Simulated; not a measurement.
Run report: Cu6Sn5, single-point calculation (part 1 of 2)

Cu6Sn5 (C2/c, 22 atoms in the cell), computed with DFT r2SCAN, scalar-relativistic, plane waves, PAW, no spin polarisation.

The structure derives from an entry of the Crystallography Open Database. It belongs to a series of runs on one base structure; here: the database's cell and atoms. Figures and captions count atoms from 1; the log counts them from 0 in places.

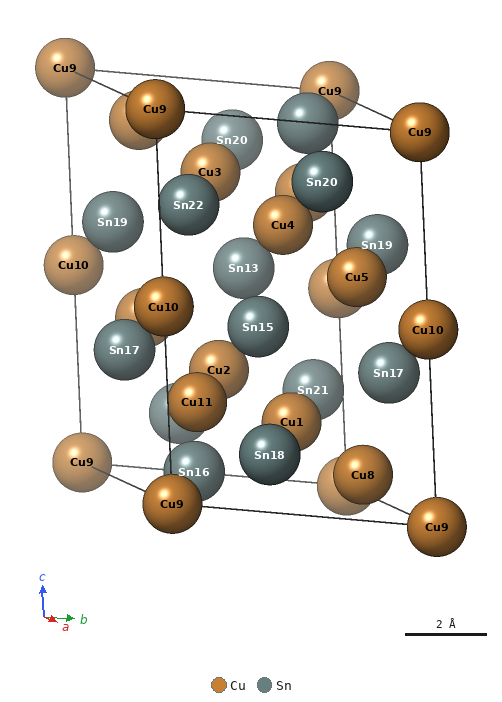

**Figure 1.** The structure as given in the input (spheres-only view of the cell of the calculation, seen slightly off an axis; atoms are numbered from 1 in the order of the input). An atom can appear more than once, as a periodic image.

The input
```yaml
crystal:
  lattice:
    - [5.518, -3.644, 0.0]
    - [5.518, 3.644, 0.0]
    - [-1.5072309518, 0.0, 9.7248925885]
  atoms:
    - { symbol: Cu, position: [0.6, 0.6, 0.2] }
    - { symbol: Cu, position: [0.4, 0.4, 0.3] }
    - { symbol: Cu, position: [0.4, 0.4, 0.8] }
    - { symbol: Cu, position: [0.6, 0.6, 0.7] }
    - { symbol: Cu, position: [0.7931, 0.8069, 0.6] }
    - { symbol: Cu, position: [0.1931, 0.2069, 0.9] }
    - { symbol: Cu, position: [0.2069, 0.1931, 0.4] }
    - { symbol: Cu, position: [0.8069, 0.7931, 0.1] }
    - { symbol: Cu, position: [0.0, 0.0, 0.0] }
    - { symbol: Cu, position: [0.0, 0.0, 0.5] }
    - { symbol: Cu, position: [0.8333, 0.1667, 0.25] }
    - { symbol: Cu, position: [0.1667, 0.8333, 0.75] }
    - { symbol: Sn, position: [0.2333, 0.5667, 0.55] }
    - { symbol: Sn, position: [0.4333, 0.7667, 0.95] }
    - { symbol: Sn, position: [0.7667, 0.4333, 0.45] }
    - { symbol: Sn, position: [0.5667, 0.2333, 0.05] }
    - { symbol: Sn, position: [0.6333, 0.9667, 0.35] }
    - { symbol: Sn, position: [0.0333, 0.3667, 0.15] }
    - { symbol: Sn, position: [0.3667, 0.0333, 0.65] }
    - { symbol: Sn, position: [0.9667, 0.6333, 0.85] }
    - { symbol: Sn, position: [0.1667, 0.8333, 0.25] }
    - { symbol: Sn, position: [0.8333, 0.1667, 0.75] }
basis:
  ecutwfc: 500
kpoints:
  mp_grid: { grid: [6, 6, 4] }
hamiltonian:
  xc: r2scan
scf:
  occupations: { method: gaussian, width: 0.1 }
output:
  forces: true
  stress: true
  eigenvalues: true
  populations: true
```

Run on 4 threads of Intel Xeon @ 2.50GHz (Skylake/Cascade Lake), 189 GiB of memory available, shared host.

Command:
```bash
dft run input.yaml --threads 4 --pin off --max-ram 10240MiB --backend cpu --events-out ev --progress --plain --runs-dir out
```

What the program printed
```
Engine: dft, x86_64-unknown-linux-gnu
Pseudopotentials: kind: paw
Pseudopotential: Cu, paw, valence charge 19, recommended cutoff 500 eV (meta_gga), Cu.paw
Pseudopotential: Sn, paw, valence charge 14, recommended cutoff 500 eV (meta_gga), Sn.paw
Functional definition: r2SCAN
  parameter k0 = 0.174
  parameter k1 = 0.065
  parameter a1 = 4.9479
  exchange = r2scan_x(k0 = k0, k1 = k1, a1 = a1)
  correlation = r2scan_c
Crystal: 22 atoms, lattice volume = 391.088 Å³
Basis set: ecut = 500 eV, 9925 PW (Γ), exchange–correlation on 200×200×288 points (64 copies of the dense FFT grid, shifted against one another)
Bands: 221, of which v1, the nominal top of the filled ones, is band 184 counted from 1 (183 counted from 0)
Symmetry: 4 space group operations
Space group: C2/c (ITA 15), of the structure as read, at distance tolerance 7.3e-5 Å
k-points: 47 of 144
Non-local potential: Cu, projectors of the file, l = 0: 3, l = 1: 2, l = 2: 3, l = 3: 1
Non-local potential: Sn, projectors of the file, l = 0: 2, l = 1: 2, l = 2: 2, l = 3: 2
PAW form: soft (Blöchl's): semilocal exchange-correlation on the pseudo side does not see the compensation charge
PAW frozen core: Cu, regenerated for the run's functional (the file was generated under x = pbe(κ = 0.804, μ = 0.2195149727645171), c = pbe(β = 0.06672455060314922))
PAW frozen core: Sn, regenerated for the run's functional (the file was generated under x = pbe(κ = 0.804, μ = 0.2195149727645171), c = pbe(β = 0.06672455060314922))
PAW one-centre angular grid: Cu, 590 points (default); XC on 160 Gauss nodes
PAW one-centre angular grid: Sn, 590 points (default); XC on 249 of its mesh's 2787 points in the sphere
Initial density: superposition of atomic densities (neutral atoms: chi_scale 0, normalization atom), corrected by the library's trained network
Initial wavefunctions: pseudopotential atomic-orbital guess
Functional: x = r2scan, c = r2scan; τ floored in thin density (d = 2e-4 eV/Å³)
SCF iter   1: F=—  HF=-139959.527463 eV  |F-HF|=—  |Δ(HF+E_count)|=         —  Δρ=2.84e-2  dr2=1.95e0  dr2_τ=2.52e-2  ethr=1.77e-3  ⟨swp⟩=5.0  Hψ=37073  notcnv=0  defer=503
preconditioner: auto → LDOS  [metal: Δε(μ)=0.004 eV  Ē_g=15.570 eV  σ=0.100 eV  W_gap=0.02  n_scr=122 (ndim 8)  ℏωp=31.0 eV  f_vac=0.018  D(μ)=7.25/eV (n_scr^D=34)  β→1.0]
SCF iter   2: F=—  HF=-139960.848236 eV  |F-HF|=—  |Δ(HF+E_count)|=    1.32e0  Δρ=5.69e-2  dr2=7.31e0  dr2_τ=3.59e-2  ethr=5.30e-4  ⟨swp⟩=2.3  Hψ=21035  notcnv=0  defer=1365  recentre
SCF iter   3: F=—  HF=-139959.372456 eV  |F-HF|=—  |Δ(HF+E_count)|=    1.48e0  Δρ=1.06e-2  dr2=3.06e-1  dr2_τ=1.74e-3  ethr=5.30e-4  ⟨swp⟩=2.0  Hψ=20917  notcnv=0  defer=1361
SCF iter   4: F=—  HF=-139959.320440 eV  |F-HF|=—  |Δ(HF+E_count)|=   5.20e-2  Δρ=1.69e-3  dr2=8.97e-3  dr2_τ=7.59e-5  ethr=8.32e-5  ⟨swp⟩=2.0  Hψ=14125  notcnv=0  defer=1363
SCF iter   5: F=—  HF=-139959.319640 eV  |F-HF|=—  |Δ(HF+E_count)|=   7.99e-4  Δρ=8.37e-4  dr2=1.74e-3  dr2_τ=1.68e-5  ethr=2.44e-6  ⟨swp⟩=2.0  Hψ=16830  notcnv=0  defer=1363
SCF iter   6: F=—  HF=-139959.319604 eV  |F-HF|=—  |Δ(HF+E_count)|=   3.63e-5  Δρ=2.09e-4  dr2=1.17e-4  dr2_τ=2.66e-6  ethr=4.72e-7  ⟨swp⟩=2.0  Hψ=17572  notcnv=0  defer=1363
SCF iter   7: F=—  HF=-139959.319653 eV  |F-HF|=—  |Δ(HF+E_count)|=   4.89e-5  Δρ=1.16e-4  dr2=3.16e-5  dr2_τ=3.19e-7  ethr=3.19e-8  ⟨swp⟩=2.0  Hψ=17681  notcnv=0  defer=1363
SCF iter   8: F=—  HF=-139959.319601 eV  |F-HF|=—  |Δ(HF+E_count)|=   5.16e-5  Δρ=2.11e-5  dr2=1.23e-6  dr2_τ=3.24e-8  ethr=8.59e-9  ⟨swp⟩=2.0  Hψ=17114  notcnv=0  defer=1363
SCF iter   9: F=—  HF=-139959.319603 eV  |F-HF|=—  |Δ(HF+E_count)|=   1.43e-6  Δρ=1.06e-5  dr2=2.96e-7  dr2_τ=4.55e-9  ethr=3.34e-10  ⟨swp⟩=2.0  Hψ=13079  notcnv=0  defer=1363
SCF iter  10: F=—  HF=-139959.319603 eV  |F-HF|=—  |Δ(HF+E_count)|=   1.33e-7  Δρ=6.67e-6  dr2=1.23e-7  dr2_τ=1.05e-9  ethr=2.72e-11  ⟨swp⟩=11.0  Hψ=53124  notcnv=0
SCF iter  11: F=-139959.319603 eV  HF=-139959.319603 eV  |F-HF|=6.17e-9  |Δ(HF+E_count)|=   1.89e-8  Δρ=1.18e-6  dr2=3.02e-9  dr2_τ=1.05e-10  ethr=2.72e-11  ⟨swp⟩=3.9  Hψ=29643  notcnv=0
SCF 1 converged in 11 iterations: F = -139959.319603 eV  dr2 = 3.02e-9
  greatest PAW one-centre occupation: 1.000 electrons in one spin orbital (limit 2), on the Cu atom at site 3 (counted from 0), in its partial waves of l = 0
```

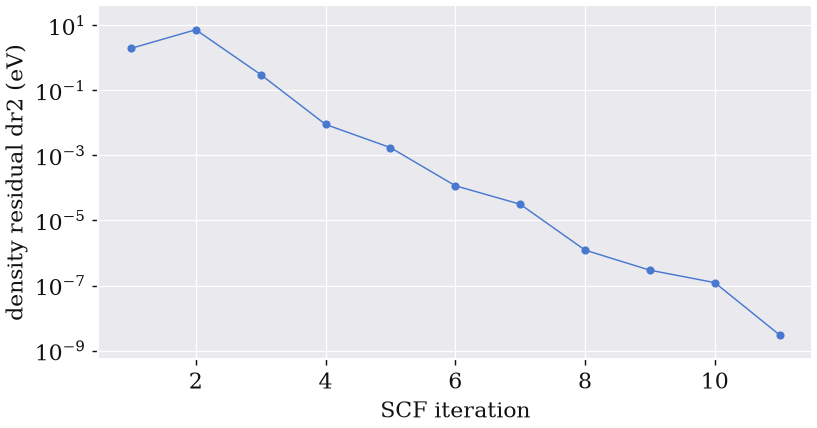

**Figure 2.** Convergence of the self-consistent field: density residual dr2 against the SCF iteration. The residual comes down, with one marked jump up, by a factor of about 4, at step 2.

```
SCF converged after 11 iterations
Free energy (F): -139959.319603 eV
Harris-Foulkes:  -139959.319603 eV  (|F-HF|=6.17e-9)
Internal energy: -139959.283205 eV  (E = F + TS)
E sigma→0 (E₀):  -139959.301404 eV
Entropy (-TS):   -0.036398 eV (-1.654 meV/atom)
Fermi energy:    13.862572 eV
--- Per-component energies (eV) ---
  E_band       = -5935.842314
  E_kinetic    = 5474.636442
  E_local      = -68771.208930  (includes V_loc(G=0)·N_el)
  E_nonlocal   = 4433.733217
  E_hartree    = 32439.364205
  E_xc         = -4751.963138
  E_vxc        = -2544.262553  (∫ρ·V_xc dr)
  E_paw        = -61759.841627  (= ΣΔE_a)
  E_vpaw       = -9582.765762  (= ΣTr[D̂ρ^β])
  E_aug_tail   = 0.001707  (compensation charges beyond the density's cutoff)
  E_vtau       = 175.294062  (kinetic-family band-sum trace: ∫τ·v_τ [+ j·A + Jᵃ·Aᵃ] dr)
  E_ewald      = -47027.744984
  E_core_change = 3.739903  (= ΣΔE_core)
  E_smearing   = -0.036398  (= −TS)
  E_closure    = 0.000000  (closes the sum)
  Σ components = -139959.319603   (vs F -139959.319603, Δ=0.00e0)
--- Forces (eV/Å), atoms counted from 1 ---
  atom   1  Cu     0.06751877     0.17018182    -0.04373699
  atom   2  Cu    -0.06751877     0.17018182     0.04373699
  atom   3  Cu    -0.06751877    -0.17018182     0.04373699
  atom   4  Cu     0.06751877    -0.17018182    -0.04373699
  atom   5  Cu    -0.09424045    -0.15583979    -0.08910400
  atom   6  Cu     0.09424045    -0.15583979     0.08910400
  atom   7  Cu     0.09424045     0.15583979     0.08910400
  atom   8  Cu    -0.09424045     0.15583979    -0.08910400
  atom   9  Cu     0.00000000     0.00000000    -0.00000000
  atom  10  Cu     0.00000000    -0.00000000    -0.00000000
  atom  11  Cu     0.00000000     0.02964158     0.00000000
  atom  12  Cu    -0.00000000    -0.02964158    -0.00000000
  atom  13  Sn    -0.73779196    -0.93963573    -1.70136022
  atom  14  Sn     0.73779196    -0.93963573     1.70136022
  atom  15  Sn     0.73779196     0.93963573     1.70136022
  atom  16  Sn    -0.73779196     0.93963573    -1.70136022
  atom  17  Sn    -1.15871333    -0.12216982     0.37953720
  atom  18  Sn     1.15871333    -0.12216982    -0.37953720
  atom  19  Sn     1.15871333     0.12216982    -0.37953720
  atom  20  Sn    -1.15871333     0.12216982     0.37953720
  atom  21  Sn    -0.00000000    -2.05403891     0.00000000
  atom  22  Sn     0.00000000     2.05403891    -0.00000000
  max |Σ_I F_I| component: 2.22e-16 eV/Å
--- Stress (GPa, compression-positive) ---
        1.344047      -0.000000       0.441965
       -0.000000       2.516858       0.000000
        0.441965       0.000000       2.461823
  P = ⅓ Tr σ = 2.1076 GPa (21.076 kbar)
--- Band table (eV; the first three rows and the last of 47) ---
  k-point 0: bands = ["-104.1026", "-104.1026", "-103.3030", "-103.3030", "-103.2399", "-103.2399", "-103.2399", "-103.2399", "-103.2278", "-103.2278", "-103.2254", "-103.2254", "-59.9373", "-59.9372", "-59.9371", "-59.9370", "-59.9234", "-59.9233", "-59.1504", "-59.1502", "-59.1371", "-59.1371", "-59.1019", "-59.1018", "-59.0790", "-59.0788", "-59.0781", "-59.0780", "-59.0712", "-59.0708", "-59.0685", "-59.0685", "-59.0683", "-59.0681", "-59.0650", "-59.0648", "-59.0603", "-59.0603", "-59.0580", "-59.0580",
      "-59.0510", "-59.0480", "-59.0446", "-59.0389", "-59.0255", "-59.0223", "-59.0061", "-59.0052", "-8.5585", "-8.5553", "-8.5550", "-8.5473", "-8.5448", "-8.5374", "-8.5364", "-8.5364", "-8.5363", "-8.5337", "-8.5282", "-8.5278", "-8.5204", "-8.5154", "-8.5150", "-8.5096", "-8.5093", "-8.5019", "-8.4914", "-8.4901", "-8.4895", "-8.4848", "-8.4823", "-8.4821", "-8.4763", "-8.4762", "-8.4748", "-8.4642", "-8.4642", "-8.4634", "-8.4197", "-8.4193",
      "-8.4176", "-8.4044", "-8.4027", "-8.3947", "-8.3925", "-8.3888", "-8.3868", "-8.3770", "-8.3753", "-8.3715", "-8.3712", "-8.3688", "-8.3653", "-8.3635", "-8.3609", "-8.3595", "-8.3583", "-8.3513", "1.9221", "3.2903", "3.8623", "5.3376", "5.5874", "5.5951", "5.7848", "6.1052", "6.2464", "6.9929", "7.3634", "7.8571", "8.0700", "8.1365", "8.2166", "8.3016", "8.3726", "8.5406", "8.7256", "8.7584", "8.8599", "9.0216",
      "9.0558", "9.0997", "9.1010", "9.1788", "9.3603", "9.4120", "9.4284", "9.4779", "9.4821", "9.5963", "9.5987", "9.6497", "9.7233", "9.7652", "9.7706", "9.7795", "9.8253", "9.8702", "9.9257", "9.9926", "9.9999", "9.9999", "10.1115", "10.1428", "10.1514", "10.2198", "10.2594", "10.2735", "10.2811", "10.3605", "10.3927", "10.3981", "10.4153", "10.4217", "10.4283", "10.4293", "10.4864", "10.5250", "10.5253", "10.5734",
      "10.5777", "10.6247", "10.6263", "10.6683", "10.7556", "10.7964", "10.8453", "10.8684", "10.8954", "10.9085", "10.9092", "10.9652", "11.0294", "11.0916", "11.3145", "11.4977", "11.5686", "11.7206", "12.1649", "12.2748", "12.3135", "13.0178", "13.2640", "13.9426", "14.0920", "14.7336", "14.8435", "14.8673", "14.8823", "15.6591", "15.6907", "16.9272", "17.1516", "17.4434", "17.4705", "17.4758", "17.4959", "18.0975", "18.3844", "18.4857",
      "18.6474", "19.0267", "19.0285", "19.2974", "19.5997", "19.7325", "19.8273", "19.8340", "20.0914", "20.3648", "20.5807", "20.6712", "20.9831", "21.2571", "21.2779", "21.3074", "21.3536", "21.3766", "21.6128", "21.6427", "22.1040"]
```

Timing: the r2SCAN single point behind this (22 atoms in its input) took 6.8 min (wall time) on 4 threads of Intel Xeon at 2.5 GHz (Skylake/Cascade Lake). The machine was shared, and the program was a development build.
